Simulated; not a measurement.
# Levels of theory for the phonons of TaC (Fm-3m)

Which level is worth its cost for the vibrations of TaC (Fm-3m)?

Calculated with an electronic-structure code; DFT PBEsol, scalar-relativistic, plane waves, PAW; PAW set soft_1, in the first sound run; inputs show where later runs differ.

The database entry behind the starting cell differs from later determinations by our own check (0.1 to 0.3 % short, probably kX units), so it need not match the best structure at ambient conditions.

**1. The starting structure**

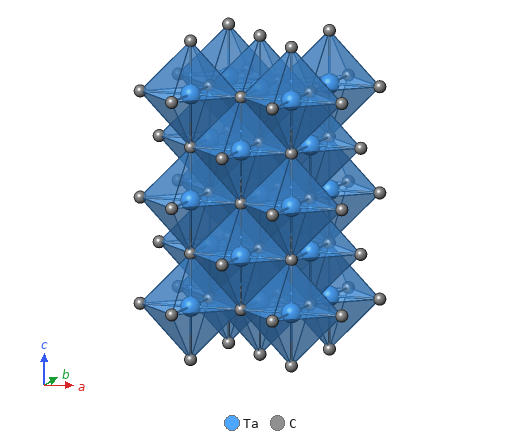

The cell as given, slightly off an axis (tantalum blue, carbon grey). 1×1×2 cells are drawn. This picture shows the conventional cell, with its axes. Some periodic images of atoms are drawn too.

Coordinates:

```cif
data_structure
_symmetry_space_group_name_H-M 'Fm-3m'
_symmetry_Int_Tables_number 225
_cell_length_a 4.4460
_cell_length_b 4.4460
_cell_length_c 4.4460
_cell_angle_alpha 90.000
_cell_angle_beta 90.000
_cell_angle_gamma 90.000
_cell_volume 87.88
loop_
_atom_site_label
_atom_site_type_symbol
_atom_site_symmetry_multiplicity
_atom_site_Wyckoff_symbol
_atom_site_fract_x
_atom_site_fract_y
_atom_site_fract_z
_atom_site_occupancy
Ta1 Ta 4 a 0.00000 0.00000 0.00000 1
C1 C 4 b 0.50000 0.00000 0.00000 1
```

**2. Bringing the structure to rest**

The cell and atoms are relaxed, since residual forces and stress would shift the frequencies.

Contents of input.yaml:

```yaml
crystal:
  lattice:
    - [0.0, 2.223, 2.223]
    - [2.223, 0.0, 2.223]
    - [2.223, 2.223, 0.0]
  atoms:
    - { symbol: Ta, position: [0.0, 0.0, 0.0] }
    - { symbol: C, position: [0.5, 0.5, 0.5] }
kpoints:
  mp_grid: { grid: [16, 16, 16] }
hamiltonian:
  xc: pbesol
  pseudopotentials: { kind: paw, paw: { folder: soft_1 }, xc_functional: pbe }
scf:
  occupations: { method: gaussian, width: 0.1 }
output:
  forces: true
  stress: true
  eigenvalues: true
relax:
  adjacent_minimum: "off"
  f_tol: 0.005
  max_steps: 80
  cell: { stress_tol: 0.05 }
```

Started as:

```sh
dft run input.yaml --threads 8 --pin off --max-ram 16384MiB --backend cpu --events-out ev --progress --plain --runs-dir out
```

Numbers of over 12 decimals in the logs are rounded to 6 here.

Output:

```text
Engine: dft, x86_64-unknown-linux-gnu
Pseudopotentials: kind: paw
Pseudopotential: Ta, paw, valence charge 13, recommended cutoff 420 eV (normal), soft_1/Ta.paw
Pseudopotential: C, paw, valence charge 4, recommended cutoff 420 eV (normal), soft_1/C.paw
Functional definition: PBEsol
  exchange = pbesol_x
  correlation = pbesol_c
Crystal: 2 atoms, lattice volume = 21.971 Å³
Basis set: ecut = 420 eV, 411 PW (Γ), exchange–correlation on 48×48×48 points (8 copies of the dense FFT grid, shifted against one another)
Bands: 13, of which v1, the nominal top of the filled ones, is band 9 counted from 1 (8 counted from 0)
Symmetry: 48 space group operations
Space group: Fm-3m (ITA 225), of the structure as read, at distance tolerance 2.8e-5 Å
k-points: 145 of 4096
Non-local potential: Ta, projectors of the file, l = 0: 3, l = 1: 2, l = 2: 2, l = 3: 1
Non-local potential: C, projectors of the file, l = 0: 2, l = 1: 2, l = 2: 1
PAW form: soft (Blöchl's): semilocal exchange-correlation on the pseudo side does not see the compensation charge
PAW frozen core: Ta, regenerated for the run's functional, and the local potential with it (the file was generated under x = pbe(κ = 0.804, μ = 0.219515), c = pbe(β = 0.066725))
PAW frozen core: C, regenerated for the run's functional, and the local potential with it (the file was generated under x = pbe(κ = 0.804, μ = 0.219515), c = pbe(β = 0.066725))
PAW one-centre angular grid: Ta, 590 points (default); XC on 64 Gauss nodes
PAW one-centre angular grid: C, 110 points (default); XC on 64 Gauss nodes
Initial density: superposition of atomic densities (chi_scale 0.1, normalization cell, long waves kept (reshape's long-wave potential 0.00 eV rms))
Initial wavefunctions: pseudopotential atomic-orbital guess
Functional: x = pbesol(κ = 0.804, μ = 0.123457), c = pbesol(β = 0.046)
SCF iter   1: F=—  HF=-10056.303344 eV  |F-HF|=—  |Δ(HF+E_count)|=         —  Δρ=1.03e-1  dr2=3.28e0  ethr=3.10e-3  ⟨swp⟩=5.0  Hψ=9002  notcnv=0
preconditioner: auto → none  [metal: Δε(μ)=0.030 eV  Ē_g=11.084 eV  σ=0.100 eV  W_gap=0.17  n_scr=8 (ndim 8)  ℏωp=23.8 eV  f_vac=0.000  D(μ)=0.80/eV (n_scr^D=8)  sad-step TF]
SCF iter   2: F=—  HF=-10055.886553 eV  |F-HF|=—  |Δ(HF+E_count)|=   4.17e-1  Δρ=7.19e-2  dr2=1.62e0  ethr=3.10e-3  ⟨swp⟩=1.9  Hψ=3379  notcnv=0  defer=49
SCF iter   3: F=—  HF=-10055.465953 eV  |F-HF|=—  |Δ(HF+E_count)|=   4.21e-1  Δρ=7.41e-3  dr2=1.41e-2  ethr=3.10e-3  ⟨swp⟩=2.1  Hψ=3092  notcnv=0  defer=49
SCF iter   4: F=—  HF=-10055.463766 eV  |F-HF|=—  |Δ(HF+E_count)|=   2.19e-3  Δρ=6.73e-4  dr2=3.05e-5  ethr=8.27e-5  ⟨swp⟩=1.1  Hψ=3035  notcnv=0  defer=51
SCF iter   5: F=—  HF=-10055.463854 eV  |F-HF|=—  |Δ(HF+E_count)|=   8.81e-5  Δρ=1.28e-4  dr2=2.36e-6  ethr=1.79e-7  ⟨swp⟩=2.0  Hψ=2969  notcnv=0  defer=51
SCF iter   6: F=—  HF=-10055.463853 eV  |F-HF|=—  |Δ(HF+E_count)|=   8.56e-7  Δρ=5.38e-5  dr2=4.70e-7  ethr=1.39e-8  ⟨swp⟩=2.0  Hψ=3079  notcnv=0  defer=51
SCF iter   7: F=-10055.463853 eV  HF=-10055.463853 eV  |F-HF|=3.85e-8  |Δ(HF+E_count)|=   1.98e-7  Δρ=1.71e-5  dr2=5.03e-8  ethr=5.88e-10  ⟨swp⟩=6.2  Hψ=7993  notcnv=0
SCF 1 converged in 7 iterations: F = -10055.463853 eV  dr2 = 5.03e-8
  greatest PAW one-centre occupation: 0.999 electrons in one spin orbital (limit 2), on the Ta atom at site 0 (counted from 0), in its partial waves of l = 0
relax step   1: F+E_penalty+E_count = -10055.46385325 eV  Δ(F+E_penalty+E_count) = +0.000e0 eV  max|allowed force component| = 3.944e-30 eV/Å  Δτ_max = 0.0000 Å  P = -1.475 GPa  Ω = 21.971 Å³  (7 SCF iters, dr2 threshold 1.00e-7 eV, accepted)
Crystal: 2 atoms, lattice volume = 21.822 Å³
Initial density: handed on by an earlier stage of this run
Initial wavefunctions: those handed on with the density
iter 1 solved again at ethr=2.72e-6 eV; its pass at ethr=3.10e-3 eV (dr2=4.63e-4 eV) is discarded
SCF iter   1: F=—  HF=-10055.464437 eV  |F-HF|=—  |Δ(HF+E_count)|=         —  Δρ=1.30e-3  dr2=4.50e-4  ethr=2.72e-6  ⟨swp⟩=1.0  Hψ=10142  notcnv=0
preconditioner: auto → none  [metal: Δε(μ)=0.055 eV  Ē_g=10.438 eV  σ=0.100 eV  W_gap=0.30  n_scr=8 (ndim 8)  ℏωp=23.8 eV  f_vac=0.000  D(μ)=0.31/eV (n_scr^D=0)]
SCF iter   2: F=—  HF=-10055.464329 eV  |F-HF|=—  |Δ(HF+E_count)|=   1.08e-4  Δρ=4.30e-4  dr2=5.31e-5  ethr=2.65e-6  ⟨swp⟩=1.9  Hψ=2193  notcnv=0
SCF iter   3: F=—  HF=-10055.464316 eV  |F-HF|=—  |Δ(HF+E_count)|=   1.33e-5  Δρ=5.52e-5  dr2=5.07e-7  ethr=3.12e-7  ⟨swp⟩=2.0  Hψ=2269  notcnv=0
iter 4 did not close the SCF: its close was put off for the readings that it lacked (scf_convergence_deferred on its scf_iter line)
SCF iter   4: F=-10055.464316 eV  HF=-10055.464316 eV  |F-HF|=1.44e-9  |Δ(HF+E_count)|=   9.01e-8  Δρ=7.44e-6  dr2=7.00e-9  ethr=2.98e-9  ⟨swp⟩=2.1  Hψ=2383  notcnv=0
iter 5 did not close the SCF: its close was put off for the readings that it lacked (scf_convergence_deferred on its scf_iter line)
SCF iter   5: F=-10055.464316 eV  HF=-10055.464316 eV  |F-HF|=7.28e-12  |Δ(HF+E_count)|=  6.97e-10  Δρ=6.68e-7  dr2=3.51e-11  ethr=4.12e-11  ⟨swp⟩=2.4  Hψ=2863  notcnv=0
SCF iter   6: F=-10055.464316 eV  HF=-10055.464316 eV  |F-HF|=5.46e-12  |Δ(HF+E_count)|=  1.64e-11  Δρ=7.33e-8  dr2=1.48e-12  ethr=1.00e-12  ⟨swp⟩=1.0  Hψ=4524  notcnv=0
SCF 2 converged in 6 iterations: F = -10055.464316 eV  dr2 = 1.48e-12
relax step   2: F+E_penalty+E_count = -10055.46431568 eV  Δ(F+E_penalty+E_count) = -4.624e-4 eV  max|allowed force component| = 1.709e-30 eV/Å  Δτ_max = 0.0000 Å  P = +0.868 GPa  Ω = 21.822 Å³  energy of the carried Pulay correction = +1.751e-4 eV  (6 SCF iters, dr2 threshold 2.00e-7 eV, accepted)
Crystal: 2 atoms, lattice volume = 21.877 Å³
iter 1 solved again at ethr=3.71e-7 eV; its pass at ethr=3.10e-3 eV (dr2=6.31e-5 eV) is discarded
SCF iter   1: F=—  HF=-10055.464415 eV  |F-HF|=—  |Δ(HF+E_count)|=         —  Δρ=4.78e-4  dr2=6.14e-5  ethr=3.71e-7  ⟨swp⟩=1.0  Hψ=10135  notcnv=0
preconditioner: auto → none  [metal: Δε(μ)=0.055 eV  Ē_g=10.408 eV  σ=0.100 eV  W_gap=0.30  n_scr=8 (ndim 8)  ℏωp=23.8 eV  f_vac=0.000  D(μ)=0.32/eV (n_scr^D=0)]
SCF iter   2: F=—  HF=-10055.464400 eV  |F-HF|=—  |Δ(HF+E_count)|=   1.48e-5  Δρ=1.59e-4  dr2=7.27e-6  ethr=3.61e-7  ⟨swp⟩=1.9  Hψ=2190  notcnv=0
iter 3 did not close the SCF: its close was put off for the readings that it lacked (scf_convergence_deferred on its scf_iter line)
SCF iter   3: F=-10055.464398 eV  HF=-10055.464398 eV  |F-HF|=3.29e-8  |Δ(HF+E_count)|=   1.89e-6  Δρ=2.03e-5  dr2=6.91e-8  ethr=4.27e-8  ⟨swp⟩=2.0  Hψ=2271  notcnv=0
iter 4 did not close the SCF: its close was put off for the readings that it lacked (scf_convergence_deferred on its scf_iter line)
SCF iter   4: F=-10055.464398 eV  HF=-10055.464398 eV  |F-HF|=1.78e-10  |Δ(HF+E_count)|=   1.21e-8  Δρ=2.72e-6  dr2=9.25e-10  ethr=4.07e-10  ⟨swp⟩=2.2  Hψ=2416  notcnv=0
iter 5 did not close the SCF: its close was put off for the readings that it lacked (scf_convergence_deferred on its scf_iter line)
SCF iter   5: F=-10055.464398 eV  HF=-10055.464398 eV  |F-HF|=3.64e-12  |Δ(HF+E_count)|=  1.06e-10  Δρ=2.40e-7  dr2=4.37e-12  ethr=5.44e-12  ⟨swp⟩=2.4  Hψ=2900  notcnv=0
SCF iter   6: F=-10055.464398 eV  HF=-10055.464398 eV  |F-HF|=1.82e-12  |Δ(HF+E_count)|=  1.82e-12  Δρ=2.46e-8  dr2=1.72e-13  ethr=1.00e-12  ⟨swp⟩=1.0  Hψ=4350  notcnv=0
SCF 3 converged in 6 iterations: F = -10055.464398 eV  dr2 = 1.72e-13
relax step   3: F+E_penalty+E_count = -10055.46439831 eV  Δ(F+E_penalty+E_count) = -8.263e-5 eV  max|allowed force component| = 2.202e-30 eV/Å  Δτ_max = 0.0000 Å  P = -0.005 GPa  Ω = 21.877 Å³  energy of the carried Pulay correction = +1.104e-4 eV  (6 SCF iters, dr2 threshold 2.00e-7 eV, accepted)
Initial wavefunctions: pseudopotential atomic-orbital guess (no wavefunctions were taken with the density)
iter 1 solved again at ethr=3.67e-8 eV; its pass at ethr=3.10e-3 eV (dr2=6.23e-6 eV) is discarded
SCF iter   1: F=—  HF=-10055.464295 eV  |F-HF|=—  |Δ(HF+E_count)|=         —  Δρ=1.24e-5  dr2=5.03e-9  ethr=3.67e-8  ⟨swp⟩=3.0  Hψ=14344  notcnv=0
preconditioner: auto → none  [metal: Δε(μ)=0.055 eV  Ē_g=10.410 eV  σ=0.100 eV  W_gap=0.30  n_scr=8 (ndim 8)  ℏωp=23.8 eV  f_vac=0.000  D(μ)=0.32/eV (n_scr^D=0)]
SCF iter   2: F=—  HF=-10055.464295 eV  |F-HF|=—  |Δ(HF+E_count)|=   1.94e-7  Δρ=6.05e-6  dr2=9.44e-10  ethr=2.96e-11  ⟨swp⟩=2.1  Hψ=3002  notcnv=0
iter 3 did not close the SCF: its close was put off for the readings that it lacked (scf_convergence_deferred on its scf_iter line)
SCF iter   3: F=-10055.464295 eV  HF=-10055.464295 eV  |F-HF|=1.09e-11  |Δ(HF+E_count)|=   1.31e-9  Δρ=5.80e-7  dr2=9.05e-12  ethr=5.55e-12  ⟨swp⟩=2.1  Hψ=3144  notcnv=0
iter 4 did not close the SCF: its close was put off for the readings that it lacked (scf_convergence_deferred on its scf_iter line)
SCF iter   4: F=-10055.464295 eV  HF=-10055.464295 eV  |F-HF|=3.64e-12  |Δ(HF+E_count)|=  1.27e-11  Δρ=4.11e-8  dr2=1.42e-13  ethr=1.00e-12  ⟨swp⟩=1.0  Hψ=1885  notcnv=0
iter 5 did not close the SCF: its close was put off for the readings that it lacked (scf_convergence_deferred on its scf_iter line)
SCF iter   5: F=-10055.464295 eV  HF=-10055.464295 eV  |F-HF|=1.82e-12  |Δ(HF+E_count)|=    0.00e0  Δρ=4.96e-9  dr2=5.16e-15  ethr=1.00e-12  ⟨swp⟩=1.0  Hψ=1885  notcnv=0
iter 6 did not close the SCF: its close was put off for the readings that it lacked (scf_convergence_deferred on its scf_iter line)
SCF iter   6: F=-10055.464295 eV  HF=-10055.464295 eV  |F-HF|=1.82e-12  |Δ(HF+E_count)|=  3.64e-12  Δρ=7.95e-10  dr2=1.08e-16  ethr=1.00e-12  ⟨swp⟩=1.0  Hψ=1885  notcnv=0
SCF iter   7: F=-10055.464295 eV  HF=-10055.464295 eV  |F-HF|=1.82e-12  |Δ(HF+E_count)|=  3.64e-12  Δρ=1.50e-10  dr2=2.98e-18  ethr=1.00e-12  ⟨swp⟩=2.0  Hψ=4778  notcnv=0
SCF 4 converged in 7 iterations: F = -10055.464295 eV  dr2 = 2.98e-18
relax step   4: F+E_penalty+E_count = -10055.46429549 eV  Δ(F+E_penalty+E_count) = +1.028e-4 eV  max|allowed force component| = 9.532e-31 eV/Å  Δτ_max = 0.0000 Å  P = -0.011 GPa  Ω = 21.877 Å³  stress off target by 1.13e-2 GPa  SCF on the basis re-selected at this cell (its energy is not comparable with the rows above)  (7 SCF iters)
basis re-selected at this cell: Δ(F+E_penalty+E_count) = +1.028e-4 eV, ΔP = -0.006 GPa vs the last step (what re-selecting the basis moved, of the pressure what is left beyond the Pulay correction that the steps carried, after the strain that the cell walked since its last selection, with what the two solves' SCF thresholds leave and, on support functions, any second-order correction that the steps lacked; it is no m [...]
SCF converged after 7 iterations
Free energy (F): -10055.464295 eV
Harris-Foulkes:  -10055.464295 eV  (|F-HF|=1.82e-12)
Internal energy: -10055.462720 eV  (E = F + TS)
E sigma→0 (E₀):  -10055.463508 eV
Entropy (-TS):   -0.001576 eV (-0.788 meV/atom)
Fermi energy:    19.951622 eV
--- Per-component energies (eV) ---
  E_band       = -64.278638
  E_kinetic    = 480.740797
  E_local      = -541.347307  (includes V_loc(G=0)·N_el)
  E_nonlocal   = 15.019356
  E_hartree    = 193.706388
  E_xc         = -367.062004
  E_vxc        = -293.306422  (∫ρ·V_xc dr)
  E_paw        = -8277.433901  (= ΣΔE_a)
  E_vpaw       = -112.797959  (= ΣTr[D̂ρ^β])
  E_aug_tail   = 0.000120  (compensation charges beyond the density's cutoff)
  E_ewald      = -1559.320983
  E_core_change = 0.234813  (= ΣΔE_core)
  E_smearing   = -0.001576  (= −TS)
  E_closure    = 0.000000  (closes the sum)
  Σ components = -10055.464295   (vs F -10055.464295, Δ=0.00e0)
--- Forces (eV/Å), atoms counted from 1 ---
  atom   1  Ta    -0.00000000     0.00000000    -0.00000000
  atom   2  C      0.00000000    -0.00000000     0.00000000
  max |Σ_I F_I| component: 9.20e-31 eV/Å
--- Stress (GPa, compression-positive) ---
       -0.011318      -0.000000      -0.000000
       -0.000000      -0.011318      -0.000000
       -0.000000       0.000000      -0.011318
  P = ⅓ Tr σ = -0.0113 GPa (-0.113 kbar)
--- Band table (eV; the first three rows and the last of 145) ---
  k-point 0: bands = [... 5 lower, 18.6158, 18.6158, 18.6158, 19.5101, 19.5101, 19.5101, 20.6507, 20.6507]
  k-point 1: bands = [... 5 lower, 18.0188, 18.3690, 18.3690, 19.1297, 19.1297, 19.8702, 21.5003, 21.5003]
  k-point 2: bands = [... 5 lower, 16.9850, 17.4988, 17.4988, 19.2950, 19.2950, 20.2880, 22.8624, 22.8624]
  k-point 144: bands = [... 5 lower, 14.6464, 14.9655, 14.9655, 21.6202, 21.6202, 24.1804, 25.0280, 26.5292]
--- Relaxed structure (3 steps of the walk, 3 accepted, 1 SCFs on fresh bases) ---
  F+E_penalty+E_count = -10055.46429549 eV   max|allowed force component| = 9.532e-31 eV/Å   (the final SCF, on the basis selected at the relaxed cell)
  cell:  # Å, volume = 21.8771 Å³
    - [0, 2.219831, 2.219831]
    - [2.219831, 0, 2.219831]
    - [2.219831, 2.219831, 0]
  atoms:
    - { symbol: Ta, position: [0, 0, 0] }
    - { symbol: C, position: [0.5, 0.5, 0.5] }
```

The job ended after 2.1 s (8 threads of AMD EPYC 7B13 (Zen 3), shared host; peak memory 0.4 GiB).

Step by step:

```csv
step,energy less that of the first step (eV),largest force component (eV/Å),pressure (GPa),volume (Å³)
1,0.0000,0.0000,-1.48,21.97
2,-0.0005,0.0000,0.87,21.82
3,-0.0005,0.0000,-0.01,21.88
4*,-0.0004,0.0000,-0.01,21.88
```

Relaxation steps marked * repeat the geometry before them on a plane-wave basis chosen anew for their cell, so energy and pressure can jump there.

Forces are held to the 48 operations that the run works with; a distortion that breaks them can't arise in this run.

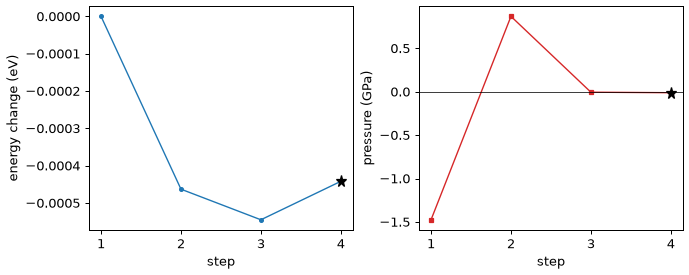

Energy and pressure along the relaxation. Stars mark steps on a basis chosen anew.

```csv
"conventional cell, symmetrised",before,after,change
a (Å),4.446,4.440,-0.1 %
b (Å),4.446,4.440,-0.1 %
c (Å),4.446,4.440,-0.1 %
volume (Å³/atom),10.99,10.94,-0.4 %
```

Final coordinates:

```
Ta C
1.0
     0.00000    2.21983    2.21983
     2.21983    0.00000    2.21983
     2.21983    2.21983    0.00000
Ta C
1 1
Direct
  0.00000 0.00000 0.00000
  0.50000 0.50000 0.50000
```

This step gave:

```yaml
pressure: -0.01132 GPa
volume_per_atom: 10.94 Å³
gap_on_the_k_mesh: 0 eV
```

In this step the volume went from 10.99 to 10.94 Å³/atom.

**3. Tight relaxation**

Phonons need a cell at rest on their own settings, so the relaxation is repeated with tight tolerances on forces and stress, using the mesh and the filling of the phonon run that follows.

input.yaml, the sections that differ from step 2:

```yaml
crystal:
  lattice:
    - [0.0, 2.219830908, 2.219830908]
    - [2.219830908, 0.0, 2.219830908]
    - [2.219830908, 2.219830908, 0.0]
  atoms:
    - { symbol: Ta, position: [0.0, 0.0, 0.0] }
    - { symbol: C, position: [0.5, 0.5, 0.5] }
scf:
  occupations: { method: methfessel_paxton, width: 0.2 }
relax:
  adjacent_minimum: "off"
  f_tol: 0.001
  max_steps: 60
  cell: { stress_tol: 0.01 }
# kpoints, hamiltonian, output: as in step 2
```

Output:

```text
[...]
Crystal: 2 atoms, lattice volume = 21.877 Å³
Basis set: ecut = 420 eV, 411 PW (Γ), exchange–correlation on 48×48×48 points (8 copies of the dense FFT grid, shifted against one another)
Bands: 13, of which v1, the nominal top of the filled ones, is band 9 counted from 1 (8 counted from 0)
Symmetry: 48 space group operations
[...]
k-points: 145 of 4096
[...]
k-point 144: bands = [... 5 lower, 14.6482, 14.9674, 14.9674, 21.6224, 21.6224, 24.1827, 25.0306, 26.5321]
--- Relaxed structure (3 steps of the walk, 3 accepted, 1 SCFs on fresh bases) ---
[...]
cell:  # Å, volume = 21.8750 Å³
    - [0, 2.219761, 2.219761]
    - [2.219761, 0, 2.219761]
    - [2.219761, 2.219761, 0]
  atoms:
    - { symbol: Ta, position: [0, 0, 0] }
    - { symbol: C, position: [0.5, 0.5, 0.5] }
[key lines of the parts left out:]
SCF converged after 3 iterations
Free energy (F): -10055.462641 eV
Fermi energy:    19.955784 eV
P = ⅓ Tr σ = 0.0001 GPa (0.001 kbar)
```

The job ended after 1.9 s (8 threads; peak memory 0.43 GiB).

Little changed from the start: no atom moved by 0.005 Å and no cell edge by 0.1 %.

Numbers from this step:

- pressure: 1.15e-4 GPa

The forces vanish by symmetry and the pressure is 0.000 GPa, within the tolerances set. The cell now holds 10.94 Å³/atom.

(Part 1 of 3 ends here.)

[Logs are printed without paths, hosts, clocks, repeated set-up lines and the standing remarks that a program may print on its own settings, such as how far it seeks lower states.]

[Hosts, paths, dates, database ids (printed as entryN), source tags and the programs' standing remarks are cut or masked in the printed files.]
